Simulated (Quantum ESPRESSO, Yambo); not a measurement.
Two runs on BN (P6_3/mmc).

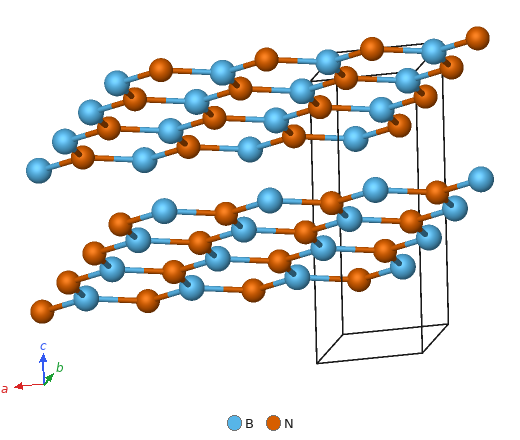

The structure (boron blue, nitrogen orange). 4×4×1 cells are drawn.

```xyz
4
Lattice="2.5040 0.0000 0.0000 -1.2520 2.1685 0.0000 0.0000 0.0000 6.6612" Properties=species:S:1:pos:R:3 pbc="T T T"
B     0.0000    1.4457    1.6653
B     1.2520    0.7228    4.9959
N     0.0000    1.4457    4.9959
N     1.2520    0.7228    1.6653
```

The cell and positions come from the Crystallography Open Database and are kept as given unless a step says otherwise.

The first (Yambo, G0W0 on PBE, norm-conserving files, 6×6×2 mesh, 182 bands, screening to 231.3 eV, Godby-Needs plasmon pole) moved the gap on the mesh from 4.31 eV to 5.74 eV.

Question: What gap does the second give (Yambo, one-shot COHSEX on PBE, norm-conserving files, 6×6×2 mesh, 182 bands, screening to 231.3 eV, static)?

7.08 eV, that is +1.33 eV from the first. The static limit lacks the factor Z and usually overshoots.

In the one-shot COHSEX run levels were corrected at 3 k points alone, so a gap called «on the mesh» is the least over those, and an edge elsewhere would be missed.

The 6×6×2 mesh is coarse for this cell, which bears on the long-range parts of exchange and screening.

Wall times in the study that this comes from, which may hold more runs than are used here (PBE, BN, 4 atoms, cutoff 72 Ry), all on 4 MPI ranks of Intel Xeon Platinum 8259CL at 2.50GHz (Skylake/Cascade Lake), shared host:

| program | run | k-mesh | bands | wall time |
| --- | --- | --- | --- | --- |
| Quantum ESPRESSO's pw.x | SCF | 9×9×4 | – | 9.8 s |
| Quantum ESPRESSO's pw.x | states at fixed density | 6×6×2 | 434 | 95 s |

Each time is that of one step. Some steps read the files of earlier runs, which need not all be listed here.

[Paths, hosts, dates, memory and timing lines, banners, echoed tables and standing remarks are left out of the program output.]

[Logs are printed without paths, hosts, clocks, repeated set-up lines and the standing remarks that a program may print on its own settings, such as how far it seeks lower states.]

[Runs of the session that timed out or met a known fault of the program may be left out.]

[Hosts, paths, dates, database ids (printed as entryN), source tags and the programs' standing remarks are cut or masked in the printed files.]

[This study's Quantum ESPRESSO runs used version 7.5.]
